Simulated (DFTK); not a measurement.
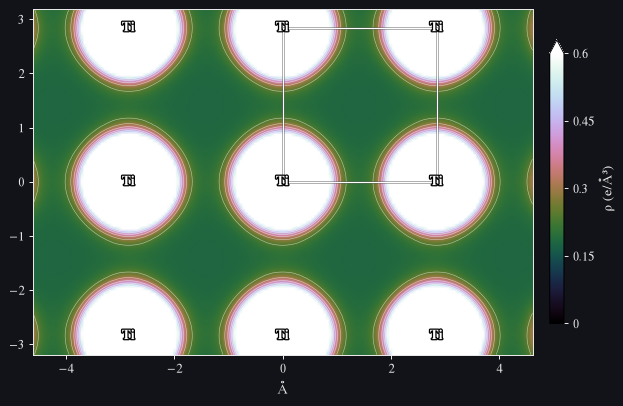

The picture shows: Ti. Valence charge density (pseudo) on the (001) plane of the conventional cell.

Space group I4/mmm; changed on purpose from its base cell (strain = -0.01); computed pressure about 7 GPa in this cell.

These are results of Kohn-Sham DFT of a periodic cell, PBE, dojo.nc.sr.PBE.v0_4_1.standard.upf (DFTK), not measurements.

In a pseudopotential calculation such maps are meaningful between the atoms, not at the nuclei.

What does the map show?

Answer. The section cuts through Ti sites.
Ti–Ti (2.84 Å): ρ at the midpoint is about 0.2 e/Å³.
Between the atoms the lowest density in this plane is 0.18 e/Å³.

Run time: the PBE single point behind this needed 2 min of wall time on one thread of Intel Xeon Platinum 8259CL (Skylake/Cascade Lake). Launch command: `julia --threads=1 run.jl`. The host was shared with other jobs, which can slow a run.
